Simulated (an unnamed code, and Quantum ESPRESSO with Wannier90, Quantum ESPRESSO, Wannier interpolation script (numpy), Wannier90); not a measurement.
# MnSi: Hall conductivities by two programs

The same cell of MnSi goes through two programs. Which numbers are robust?

Method: PBE, plane waves, spinors with spin–orbit coupling; Wannier interpolation on the unnamed code's states, and Quantum ESPRESSO with Wannier90.

The database entry behind the starting cell differs from later determinations by our own check (0.1 to 0.3 % short, probably kX units), so it need not match the best structure at ambient conditions.

## Step 1: The starting structure

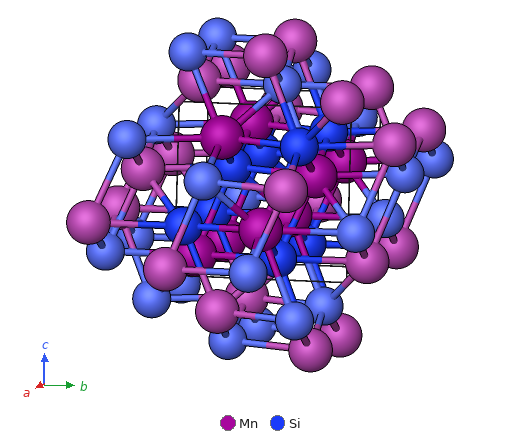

The cell as given, slightly off an axis (manganese purple, silicon blue). 2×1×1 cells are drawn. Some periodic images of atoms are drawn too.

The cell is taken from the Crystallography Open Database. 

## Step 2: SCF on spinors, the unnamed code

Anomalous and spin Hall currents need spin–orbit coupling here, so the states are spinors from the start. The run fixes the density and the energy scale for the windows of the Wannier step. With the coupling on, the direction of the moments lowers the symmetry and decides which components may be finite. A path through the zone is solved too, as a test for the model.

Starting order: parallel moments, majority spin along (0.58, 0.58, 0.58).

File input.yaml:

```yaml
crystal:
  lattice:
    - [4.548, 0.0, 0.0]
    - [0.0, 4.548, 0.0]
    - [0.0, 0.0, 4.548]
  atoms:
    - { symbol: Mn, position: [0.138, 0.138, 0.138], spin: 3.5, spin_axis: [0.57735027, 0.57735027, 0.57735027] }
    - { symbol: Mn, position: [0.362, 0.862, 0.638], spin: 3.5, spin_axis: [0.57735027, 0.57735027, 0.57735027] }
    - { symbol: Mn, position: [0.638, 0.362, 0.862], spin: 3.5, spin_axis: [0.57735027, 0.57735027, 0.57735027] }
    - { symbol: Mn, position: [0.862, 0.638, 0.362], spin: 3.5, spin_axis: [0.57735027, 0.57735027, 0.57735027] }
    - { symbol: Si, position: [0.846, 0.846, 0.846] }
    - { symbol: Si, position: [0.654, 0.154, 0.346] }
    - { symbol: Si, position: [0.346, 0.654, 0.154] }
    - { symbol: Si, position: [0.154, 0.346, 0.654] }
kpoints:
  mp_grid: { grid: [4, 4, 4] }
  band_path:
    path:
      - [0.0, 0.0, 0.0]
      - [0.0, 0.5, 0.0]
      - [0.5, 0.5, 0.0]
      - [0.0, 0.0, 0.0]
      - [0.5, 0.5, 0.5]
      - [0.0, 0.5, 0.0]
    npoints: 15
scf:
  occupations: { method: fermi_dirac, width: 0.05 }
  n_extra_bands: 62
  max_iter: 120
  lower_state_search: "off"
hamiltonian:
  xc: pbe
  pseudopotentials: { kind: nc_fr }
magnetization:
  noncollinear: true
  spin_orbit: true
basis:
  ecutwfc: 910.0
output:
  write_bands: true
  eigenvalues: true
checkpoint:
  write: ck
```

Launch:

```
$ dft run input.yaml --threads 8 --pin off --max-ram 24576MiB --backend cpu --events-out ev --progress --plain --runs-dir out
```

Numbers of over 12 decimals in the logs are rounded to 6 here.

Output:

```text
Warning: basis.ecutwfc = 910 eV is below the records' recommended 1306.14654 eV, and the density's cutoff is lower with it unless basis.ecutrho_ratio is high enough to keep the records' density cutoff: compare with a run at a higher cutoff
scf.n_extra_bands = 62 over 76 filled bands (N_el = 76.0): the run solves 138 bands
Engine: dft, aarch64-unknown-linux-gnu
Pseudopotentials: kind: nc_fr
[...]
k-point 0: bands = [... 72 lower, 15.3216, 15.3560, 15.3567, 16.4060, 16.4167, 16.4269, 16.4675, 16.4770, ... 58 higher]
  k-point 1: bands = [... 72 lower, 15.2399, 15.3798, 15.6742, 15.9389, 16.0512, 16.2571, 16.3425, 16.6594, ... 58 higher]
  k-point 2: bands = [... 72 lower, 15.3911, 15.4119, 15.5585, 15.5775, 15.9443, 15.9551, 16.4130, 16.4273, ... 58 higher]
  k-point 23: bands = [... 72 lower, 15.0664, 15.2883, 15.4052, 15.8823, 15.9168, 16.0691, 16.1678, 16.2504, ... 58 higher]
[key lines of the parts left out:]
SCF converged after 28 iterations
Magnetization: |M| = 4.1520 μB,  M = (+2.3972, +2.3972, +2.3972) μB
Free energy (F): -12315.415080 eV
Fermi energy:    15.845613 eV
```

The job ended after 4.1 min (8 threads of Arm Neoverse V1, shared host; peak memory 5.3 GiB).

This step gave:

- Fermi energy: 15.85 eV
- magnetization: 4.152 μB

The largest moment ends at 1.0 μB, far under the largest typed one.

The cutoff lies under the one recommended for these potentials, to save time; total energies need not be converged at it.

## Step 3: The Wannier set

The dense sums are done on a tight-binding model made from this coarse mesh. The frozen window covers the Fermi energy, where the model has to be best; the outer window reaches high to give the trial orbitals states to project on.

Trial orbitals: Mn 4s, Mn 4p, Mn 3d, Si 3s and Si 3p (104 spinor functions). The windows are counted from the Fermi energy of the run before: outer to 48.0 eV above it, frozen to 2.0 eV.

input.yaml, the sections that differ from step 2:

```yaml
kpoints:
  mp_grid: { grid: [4, 4, 4] }
checkpoint:
  read: ck
  post_process_only: true
output:
  wannier:
    kmesh: [3, 3, 3]
    projections:
      - { species: Mn, l: s, shell: 4 }
      - { species: Mn, l: p, shell: 4 }
      - { species: Mn, l: d, shell: 3 }
      - { species: Si, l: s, shell: 3 }
      - { species: Si, l: p, shell: 3 }
    seedname: w
    disentanglement:
      window: [2.79, 63.85]
      frozen_window: [2.79, 17.85]
      conv_tol: 1.0e-07
      mix: 1.0
    minimise: true
    stability_check: false
    conv_tol: 1.0e-05
    max_iter: 1500
    write_tb: true
    ahc: { kmesh: [12, 12, 12], sigma_tolerance_s_per_cm: 10.0 }
# crystal, scf, hamiltonian, magnetization, basis: as in step 2
```

Output:

```text
[...]
Mn: the file doesn't list 4p, so it is added from the neutral free atom
[...]
Crystal: 8 atoms, lattice volume = 94.072 Å³
Basis set: ecut = 910 eV, 5887 PW (Γ)
Bands: 138, of which v1, the nominal top of the filled ones, is band 76 counted from 1 (75 counted from 0)
Symmetry: 3 space group operations
[...]
k-points: 24 of 64
[...]
WARN: <dir> 1484 periodic images of 1484 elements of H(R) lie 4.88e-4 to 1.95e-3 Å beyond their element's nearest image, near the 9.77e-4 Å window within which an element is shared among its images; whether they share it moves the interpolated H(k) by 1.1e-1 eV (Frobenius norm, root mean square over the Brillouin zone); at the model's own mesh points H(k) does not change
[key lines of the parts left out:]
Magnetization: |M| = 4.1520 μB,  M = (+2.3972, +2.3972, +2.3972) μB
Free energy (F): -12315.415080 eV
Fermi energy:    15.845613 eV
```

Elapsed: 11 min, on 8 threads; peak memory 9.1 GiB.

This step gave:

| Item | Value |
| --- | --- |
| gauge-invariant spread | 61.57 Å² |
| total spread | 65.22 Å² |
| line searches of the spread | 861 |
| subspace iterations | 912 |

## Step 4: Interpolation on dense meshes

The Berry curvature peaks sharply where spin–orbit coupling splits states near the Fermi energy, so the sum is repeated on finer meshes, and a temperature smooths the occupation step.

A script picks the subspace from the projections, lowers the spread by a short descent, and takes spin and orbital operators from the orthonormalised projections. Pairs of states closer than 0.02 eV are damped in the spin and orbital sums (the key broadening serves the optics alone). Meshes are rounded to multiples of the Wannier mesh, and the results are averaged over the point group, which imposes its zeros and equalities. The tops of the windows are set anew from the energies on the Wannier mesh. The key l_leaves_out drops the listed p shells from the orbital operator. Vectors are given as (σ_yz, σ_zx, σ_xy). The axis is that of the majority spin, which the programs print as a positive magnetization (up less down electrons); the magnetic moment of electrons points against their spin, so papers that count along it give the other sign.

File berry.in:

```
seed = w
model = projections
fermi_energy = 15.84561
temperature = 300
threads = 8
electrons = 44
moments = 0.599 0.599 0.599  0.601 0.599 0.599  0.599 0.601 0.599  0.599 0.599 0.601  -0.008 -0.008 -0.008  -0.008 -0.008 -0.008  -0.008 -0.008 -0.008  -0.008 -0.008 -0.008
meshes = 12 12 12  27 27 27  39 39 39
reduce_mesh = true
outer_window = 2.79 63.74
frozen_window = 2.79 17.85
subspace_iterations = 15
spread_steps = 150
start = atomic
l_leaves_out = 5 6 7 8  # p shells of the metals
broadening = 0.2
plane = -0.5 -0.0 -0.5  1 0 0  0 0 1
plane_points = 61
node_window = 0.2
node_mesh = 10
tight_binding_limit = true
bands_file = bands.tsv
path = 0 0 0  0 0.5 0  0.5 0.5 0  0 0 0  0.5 0.5 0.5  0 0.5 0
check_window = 1.5
```

Launch:

```
$ python berry.py berry.in
```

Output:

```text
Wannier interpolation of Berry-phase quantities

 bands 290, functions 104, k-points 27 (3 3 3), neighbours 6
 states in the outer window: 251 to 257; frozen: 54 to 55
 subspace: Omega_I = 66.8541 A^2 after 15 iterations; least singular value of the projections 1.12e-01; spread descent 150 steps; share on the trial orbitals 0.9807
 total spread 85.2444 A^2
   n      centre (A)                     spread (A^2)
   1    0.1711    0.5130    0.5849     0.7963
   2    0.1415    0.5546    0.5606     0.8127
   3    2.1039    4.0309    2.8576     0.7962
   4    2.1333    3.9937    2.8352     0.8129
   5    2.4449    1.7630    3.9621     0.7966
   6    2.4164    1.7232    3.9860     0.8131
[...]
sums are averaged over 3 operations of the point group (0 with time reversal)
 Fermi level of the model for 44 electrons at 300 K: 15.8101 eV (-36 meV from the typed one)

 bands on the path within 1.5 eV of the Fermi level: miss against the run's own, r.m.s. 17.1 meV, largest 102 meV (2902 levels)
 model ready after 134 s

 anomalous Hall conductivity at the Fermi level (S/cm)
   mesh            T = 0: yz          zx          xy    |  T: yz          zx          xy       seconds   points summed
   12   12   12       -124.9      -124.9      -124.9  |       -71.6       -71.6       -71.6      10.8      1728
   27   27   27       -126.3      -126.3      -126.3  |       -90.6       -90.6       -90.6      41.8      6723
   39   39   39        -66.9       -66.9       -66.9  |      -102.1      -102.1      -102.1     120.0     20007
 mesh 12 12 12: spin Hall z:xy x:yz y:zx     -24.5     -24.5     -24.5; orbital    1868.8    1868.8    1868.8; Nernst  -0.580  -0.580  -0.580
 mesh 27 27 27: spin Hall z:xy x:yz y:zx     -24.5     -24.5     -24.5; orbital    1872.9    1872.9    1872.9; Nernst  -0.241  -0.241  -0.241
 mesh 39 39 39: spin Hall z:xy x:yz y:zx     -24.8     -24.8     -24.8; orbital    1874.5    1874.5    1874.5; Nernst  -0.186  -0.186  -0.186
 without the off-diagonal position elements, mesh 27 27 27, at T:       -91.1       -91.1       -91.1
 largest part removed by the averaging on the shifted mesh 12 12 12 (noise of model and mesh): ahc 86, shc 15, ohc 76

 at the Fermi level, T = 300 K: states below 44.000, density of states 3.851 /eV a cell
 anomalous Nernst conductivity yz zx xy (A/(m K)):    -0.186    -0.186    -0.186
 plasma energies xx yy zz (eV):    2.267    2.267    2.267
 spin moment of the model (muB):    2.325    2.325    2.325
 orbital moment about the atoms (muB):   0.0651   0.0651   0.0651
 spin Hall conductivity ((hbar/e) S/cm); rows current, columns field
   x        -0.2      -28.0       19.9
            22.6       -1.1      -24.8
           -30.7       40.9        1.5
   y         1.5      -30.7       40.9
            19.9       -0.2      -28.0
           -24.8       22.6       -1.1
   z        -1.1      -24.8       22.6
            40.9        1.5      -30.7
           -28.0       19.9       -0.2
 orbital (atom-centred) Hall conductivity ((hbar/e) S/cm); rows current, columns field
   x        -9.2        7.7       -2.4
           -42.8        3.3     1874.5
             9.3    -1989.7      -25.0
   y       -25.0        9.3    -1989.7
            -2.4       -9.2        7.7
          1874.5      -42.8        3.3
   z         3.3     1874.5      -42.8
         -1989.7      -25.0        9.3
             7.7       -2.4       -9.2
 Berry curvature dipole D_ab:   0.0404   0.0321   0.0462   0.0462   0.0404   0.0321   0.0321   0.0462   0.0404

[...]
curvature map on 61 x 61 points: largest |Omega| x y z (A^2)       72.6       14.9       89.2

 touching points of neighbouring bands within 0.2 eV: 40 found (79 s; the search isn't exhaustive)
    k (fractional)              lower band  E-EF (eV)  Chern number
   0.3183  -0.0449  -0.2812       45       0.129 line or unresolved
   0.0985   0.2154   0.2336       44       0.157 line or unresolved
  -0.4832  -0.4784  -0.3712       43       0.048 line or unresolved
  -0.3776  -0.3790   0.2245       44      -0.076 line or unresolved
   0.2269   0.0024  -0.2504       44       0.135 line or unresolved
  -0.4741   0.3044   0.4975       45       0.026 line or unresolved
   0.3972   0.3999  -0.1911       44      -0.109 line or unresolved
  -0.2463   0.2318   0.0630       44       0.131 line or unresolved
   0.4468  -0.2186   0.4376       44      -0.112 line or unresolved
  -0.0168  -0.2459   0.1918       44       0.154 line or unresolved
  -0.0319   0.4209   0.4972       45      -0.156 line or unresolved
   0.3995   0.4944  -0.1053       45      -0.101 line or unresolved
  -0.4985   0.4632  -0.4736       41      -0.011 line or unresolved
   0.4944  -0.4876   0.4934       41       0.036 line or unresolved
  -0.3273   0.2731  -0.2110       45       0.154 line or unresolved
  -0.2398   0.4443   0.4548       44      -0.089 line or unresolved
   0.2041  -0.4117  -0.4107       44      -0.122 line or unresolved
  -0.4903  -0.4950   0.4463       43       0.108 line or unresolved
   0.4342   0.2083   0.4310       44      -0.124 line or unresolved
  -0.3918   0.2229  -0.3877       44      -0.087 line or unresolved
  -0.4979   0.4984   0.3474       45       0.096 line or unresolved
   0.4324   0.4486   0.2391       44      -0.093 line or unresolved
  -0.4429  -0.2509   0.1208       45       0.192 line or unresolved
  -0.2741  -0.2913  -0.2810       45       0.157 line or unresolved
  -0.3442  -0.3255  -0.0836       46       0.179 line or unresolved
   0.4924   0.3647  -0.1922       45      -0.003 line or unresolved
   0.4245   0.2421   0.4846       45      -0.051 line or unresolved
   0.4064   0.4062   0.4081       42      -0.083       +1
   0.0129   0.4959   0.1860       45       0.179 line or unresolved
  -0.3856  -0.3950  -0.2169       44      -0.095 line or unresolved
   0.4950   0.0141   0.1013       45       0.119 line or unresolved
  -0.2202  -0.3885  -0.3926       44      -0.089 line or unresolved
  -0.3905  -0.2225  -0.3807       44      -0.082 line or unresolved
   0.4583  -0.4721   0.4505       44       0.155       -1
  -0.4746   0.4444   0.4522       44       0.156 line or unresolved
   0.4499   0.4726  -0.4560       44       0.156 line or unresolved
  -0.3820   0.3785   0.2188       44      -0.084 line or unresolved
   0.2092  -0.3981   0.3899       44      -0.099 line or unresolved
  -0.4162   0.1996   0.4091       44      -0.119 line or unresolved
  -0.4954  -0.4960  -0.4948       42       0.062       +1

 done after 470 s
```

Run time: 7.8 min. Hardware: 8 threads; peak memory 1.4 GiB; 33 min of CPU time.

Counting electrons on the dense mesh moves the Fermi energy by -36 meV from the typed one; the mesh and smearing of the self-consistent run and the miss of the model all enter. All sums of the script use the moved value.

The model follows the run's bands within 1.5 eV of the Fermi energy to 17 meV r.m.s. and 102 meV at worst, inside the 50 and 400 meV that were set as limits.

On the meshes from coarse to fine the Hall conductivity along the spin axis at 300 K reads -124, -157 and -177 S/cm. The last step changes it by about 11 %, so the sum is not converged.

T = 300 K, mesh [39, 39, 39]. Anomalous Hall conductivity, yz = zx = xy against shift of the Fermi energy, zero at the neutral filling:

```csv
shift of the Fermi energy (eV),"anomalous Hall conductivity, yz = zx = xy (S/cm)"
-1.4,-21.3
-1.2,140
-1.0,5.7
-0.8,-71.9
-0.6,-107
-0.4,-187
-0.2,-116
0.0,-102
0.2,13.7
0.4,19.8
0.6,-1.40
0.8,0.2
1.0,11.8
1.2,1.90
1.4,-26.0
```

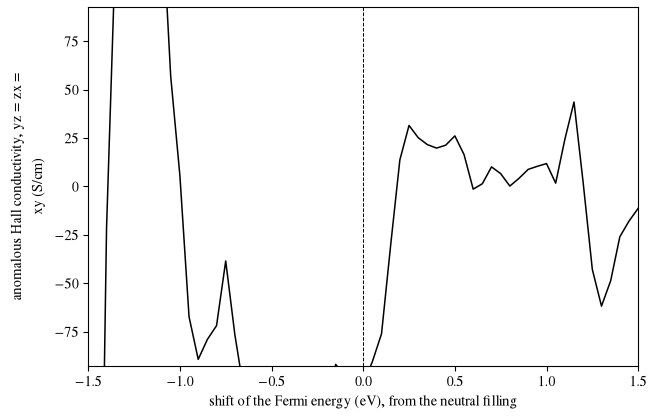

Anomalous Hall conductivity, yz = zx = xy, plotted against shift of the Fermi energy.

## Step 5: Self-consistent run, Quantum ESPRESSO

The second program starts from the same cell and the same pattern of moments (typed as fractions of the valence charge, somewhat larger).

Starting order: parallel moments, majority spin along (0.58, 0.58, 0.58).

File scf.in:

```
&control
  calculation = 'scf', prefix = 'w', outdir = './tmp', pseudo_dir = './pseudo'
/
&system
  ibrav = 0, nat = 8, ntyp = 2
  ecutwfc = 72
  occupations = 'smearing', smearing = 'fd', degauss = 0.003675
  nbnd = 139
  noncolin = .true., lspinorb = .true.
  starting_magnetization(1) = 0.350, angle1(1) = 54.7356, angle2(1) = 45.0000
/
&electrons
  conv_thr = 1e-09, mixing_beta = 0.4, mixing_mode = 'plain', electron_maxstep = 100
/
CELL_PARAMETERS angstrom
 4.54800000 0.00000000 0.00000000
 0.00000000 4.54800000 0.00000000
 0.00000000 0.00000000 4.54800000
ATOMIC_SPECIES
 Mn 1.0 Mn.upf
 Si 1.0 Si.upf
ATOMIC_POSITIONS crystal
 Mn 0.13800000 0.13800000 0.13800000
 Mn 0.36200000 0.86200000 0.63800000
 Mn 0.63800000 0.36200000 0.86200000
 Mn 0.86200000 0.63800000 0.36200000
 Si 0.84600000 0.84600000 0.84600000
 Si 0.65400000 0.15400000 0.34600000
 Si 0.34600000 0.65400000 0.15400000
 Si 0.15400000 0.34600000 0.65400000
K_POINTS automatic
 4 4 4 0 0 0
```

Launch:

```
$ OMP_NUM_THREADS=1 mpirun -n 8 pw.x -nk 8 -in scf.in > scf.out
```

Output:

```text
[excerpt: banner, timings and solver notes left out]
Program PWSCF v.7.5 starts
     bravais-lattice index     =            0
     lattice parameter (alat)  =       8.5945  a.u.
     unit-cell volume          =     634.8308 (a.u.)^3
     number of atoms/cell      =            8
     number of atomic types    =            2
     number of electrons       =        76.00
     number of Kohn-Sham states=          139
[...]
Called by *egterg:
     Called by h_psi:
     General routines
     Parallel routines
=------------------------------------------------------------------------------=
   JOB DONE.
=------------------------------------------------------------------------------=
=------------------------------------------------------------------------------=
   JOB DONE.
=------------------------------------------------------------------------------=
[key lines of the parts left out:]
total magnetization       =     2.41     2.41     2.41 Bohr mag/cell
!    total energy              =    -905.27145096 Ry
the Fermi energy is    15.8442 ev
convergence has been achieved in  29 iterations
```

Hardware: 8 MPI ranks.

Numbers from this step:

* Fermi energy: 15.84 eV
* magnetization: 2.41, 2.41, 2.41 μB
* absolute magnetization: 4.98 μB

The largest moment ends at 1.1 μB, far under the largest typed one.

## Step 6: Non-self-consistent run

This interface needs every point of a uniform mesh, without symmetry, and many empty states for the outer window.

File nscf.in:

```
&control
  calculation = 'nscf', prefix = 'w', outdir = './tmp', pseudo_dir = './pseudo', verbosity = 'low'
/
&system
  ibrav = 0, nat = 8, ntyp = 2
  ecutwfc = 72
  occupations = 'smearing', smearing = 'fd', degauss = 0.003675
  nbnd = 242
  noncolin = .true., lspinorb = .true.
  starting_magnetization(1) = 0.350, angle1(1) = 54.7356, angle2(1) = 45.0000
  nosym = .true., noinv = .true.
/
&electrons
  conv_thr = 1e-09, mixing_beta = 0.4, mixing_mode = 'plain', electron_maxstep = 100, diago_full_acc = .true.
/
CELL_PARAMETERS angstrom
 4.54800000 0.00000000 0.00000000
 0.00000000 4.54800000 0.00000000
 0.00000000 0.00000000 4.54800000
ATOMIC_SPECIES
 Mn 1.0 Mn.upf
 Si 1.0 Si.upf
ATOMIC_POSITIONS crystal
 Mn 0.13800000 0.13800000 0.13800000
 Mn 0.36200000 0.86200000 0.63800000
 Mn 0.63800000 0.36200000 0.86200000
 Mn 0.86200000 0.63800000 0.36200000
 Si 0.84600000 0.84600000 0.84600000
 Si 0.65400000 0.15400000 0.34600000
 Si 0.34600000 0.65400000 0.15400000
 Si 0.15400000 0.34600000 0.65400000
K_POINTS crystal
27
 0.0000000000 0.0000000000 0.0000000000 0.03703704
 0.0000000000 0.0000000000 0.3333333333 0.03703704
 0.0000000000 0.0000000000 0.6666666667 0.03703704
 ... (the rest of the uniform mesh)
```

Launch:

```
$ OMP_NUM_THREADS=1 mpirun -n 8 pw.x -nk 8 -in nscf.in > nscf.out
```

Output:

```text
[excerpt: banner, timings and solver notes left out]
[banner, memory and clock lines left out]
     bravais-lattice index     =            0
     lattice parameter (alat)  =       8.5945  a.u.
     unit-cell volume          =     634.8308 (a.u.)^3
     number of atoms/cell      =            8
     number of atomic types    =            2
     number of electrons       =        76.00
     number of Kohn-Sham states=          242
     kinetic-energy cutoff     =      72.0000  Ry
     charge density cutoff     =     288.0000  Ry
[...]
49.3226  49.3317  50.2632  50.4035  50.5908  50.7119  50.8784  50.9755
    51.3849  51.5422  51.5464  51.6212  52.4827  52.5119  52.5198  52.5929
    52.9352  53.0055  53.5724  53.6763  53.8331  53.9180  54.1165  54.2121
    54.2503  54.3950  54.7163  54.7761  54.9629  55.0567  55.5251  55.6695
    55.7084  55.8446
     the Fermi energy is    15.8064 ev
     (compare with:    15.8442 eV, computed in scf)
     XML data file, pseudopotentials, collected wavefunctions
```

Hardware: 8 MPI ranks.

(Part 1 of 2 ends here.)

[Logs and program files are shortened in this print: banners, set-up blocks, solver, clock and traceback lines can be left out without a mark of their own.]

[Logs are printed without paths, hosts, clocks, repeated set-up lines and the standing remarks that a program may print on its own settings, such as how far it seeks lower states.]

[Hosts, paths, dates, database ids (printed as entryN), source tags and the programs' standing remarks are cut or masked in the printed files.]

[Where a cell is said to come from a database of computed structures, the database is the Materials Project.]

[Lattice constants of own cells that a recipe calls measured were typed without a cited source.]
